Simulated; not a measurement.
Read the following structure.

```cif
data_structure
_symmetry_space_group_name_H-M 'P 1'
_symmetry_Int_Tables_number 1
_cell_length_a 5.0770
_cell_length_b 5.0770
_cell_length_c 13.6193
_cell_angle_alpha 90.000
_cell_angle_beta 90.000
_cell_angle_gamma 120.000
_cell_volume 304.02
loop_
_atom_site_label
_atom_site_type_symbol
_atom_site_fract_x
_atom_site_fract_y
_atom_site_fract_z
_atom_site_occupancy
Fe1 Fe 0.00000 0.00000 0.85502 1
Fe2 Fe 0.66667 0.33333 0.97831 1
Fe3 Fe 0.33333 0.66667 0.81164 1
Fe4 Fe 0.66667 0.33333 0.68836 1
O1 O 0.69731 0.69731 0.75000 1
O2 O 0.63602 0.96936 0.91667 1
O3 O 0.00000 0.30269 0.75000 1
O4 O 0.30269 0.00000 0.75000 1
O5 O 0.33333 0.36398 0.91667 1
O6 O 0.03064 0.66667 0.91667 1
Fe5 Fe 0.66667 0.33333 0.18836 1
Fe6 Fe 0.33333 0.66667 0.31164 1
Fe7 Fe 0.00000 0.00000 0.14498 1
Fe8 Fe 0.33333 0.66667 0.02169 1
O7 O 0.36398 0.03064 0.08333 1
O8 O 0.30269 0.30269 0.25000 1
O9 O 0.66667 0.63602 0.08333 1
O10 O 0.96936 0.33333 0.08333 1
O11 O 0.00000 0.69731 0.25000 1
O12 O 0.69731 0.00000 0.25000 1
Fe9 Fe 0.33333 0.66667 0.52169 1
Fe10 Fe 0.00000 0.00000 0.64498 1
Fe11 Fe 0.66667 0.33333 0.47831 1
Fe12 Fe 0.00000 0.00000 0.35502 1
O13 O 0.03064 0.36398 0.41667 1
O14 O 0.96936 0.63602 0.58333 1
O15 O 0.33333 0.96936 0.41667 1
O16 O 0.63602 0.66667 0.41667 1
O17 O 0.66667 0.03064 0.58333 1
O18 O 0.36398 0.33333 0.58333 1
```

Before looking at a picture, describe the arrangement of atoms.

Chemical formula Fe2O3. Its lattice is rhombohedral (trigonal R), its space group R-3c (No. 167). Prototype: corundum. With Z = 6, the cell contains 12 Fe, 18 O. The Fe atoms are each bonded to six O in a distorted octahedral arrangement at 1.96 to 2.10 Å. Around each O lie four Fe at 1.96 to 2.10 Å. Not all metal-metal contacts are counted. The bonds build a three-dimensional framework.

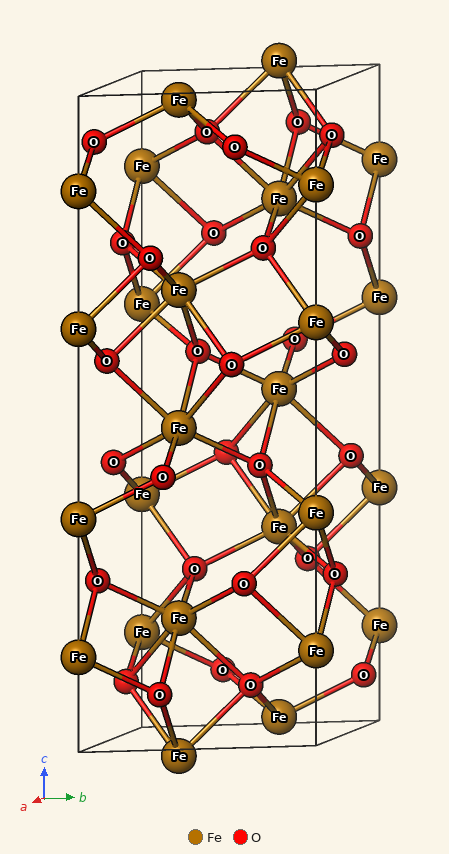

Drawn in the ball-and-stick manner and seen slightly off an axis. The wireframe shows the conventional unit cell.

Origin of the cell: a measured structure from the Crystallography Open Database. The cell was then strained or its atoms displaced on purpose. It was set up as input for a calculation with the program.

The PBE+U fixed-volume relaxation behind this (10 atoms in its input) was stopped at its time limit after 3.7 min of wall time on 2 threads of Arm Neoverse V1, with a peak memory of 1.1 GiB. Launch command: `dft run input.yaml --threads 2 --pin off --max-ram 5120MiB --backend cpu --events-out ev --progress --plain --runs-dir out`. The host was shared, and the program was a development build.
